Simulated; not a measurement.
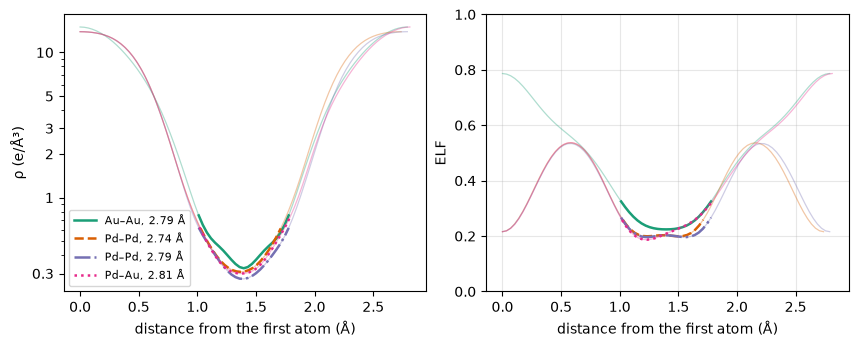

*Pd₂Au. Valence charge density (pseudo) and ELF along straight lines between neighbouring atoms. Thin, pale parts lie inside the atomic spheres.*

Space group I4/mmm; computed without spin polarisation.

The calculation used DFT PBEsol, scalar-relativistic, plane waves, PAW.

In a PAW calculation such maps are meaningful between the atoms, not at the nuclei.

Input file:

```
crystal:
  lattice:
    - [0.0, -2.7892266975, 0.0]
    - [2.7892266975, 0.0, 0.0]
    - [-1.3946133487, 1.3946133487, 5.9168433361]
  atoms:
    - { symbol: Au, position: [0.0, 0.0, 0.0] }
    - { symbol: Pd, position: [0.6666666667, 0.6666666667, 0.3333333333] }
    - { symbol: Pd, position: [0.3333333333, 0.3333333333, 0.6666666667] }
basis:
  ecutwfc: 420
kpoints:
  mp_grid: { grid: [14, 14, 14] }
hamiltonian:
  xc: pbesol
scf:
  occupations: { method: gaussian, width: 0.1 }
output:
  forces: true
  stress: true
  eigenvalues: true
  populations: true
  write_density: true
  write_potential: true
  elf: true
  volumetric_format: npy
relax:
  adjacent_minimum: "off"
  f_tol: 0.01
  max_steps: 45
  cell: { stress_tol: 0.05 }
```

Command:

```sh
dft run input.yaml --threads 2 --pin off --max-ram 5120MiB --backend cpu --events-out ev --progress --plain --runs-dir out
```

Below, planes, directions and counts refer to the conventional cell (a = 2.79 Å, b = 2.79 Å, c = 11.81 Å, α = 90.00°, β = 90.00°, γ = 90.00°).

The fields are those of the run's last geometry, not of the input's.

Compare the contacts.

Au–Au (2.79 Å): ρ is about 0.33 e/Å³ halfway; the ELF is about 0.20 at the midpoint; no shared electron pair shows on this line.
Pd–Pd (2.74 Å): ρ is about 0.31 e/Å³ halfway; the ELF is about 0.20 at the midpoint (no shared electron pair shows on this line).
Pd–Pd (2.79 Å): the density is about 0.28 e/Å³ at the midpoint; the ELF is about 0.20 at the midpoint; no localised pair shows between them.
Pd–Au (2.81 Å): the density is about 0.3 e/Å³ at the midpoint; the ELF is about 0.20 at the midpoint: no localised pair shows between them.

Cost: the PBEsol cell relaxation behind this (3 atoms in its input) took 84 s (wall time) on 2 threads of AMD EPYC 7R43 (Zen 3), with a peak memory of 0.56 GiB. The host was shared, and the program was a development build.
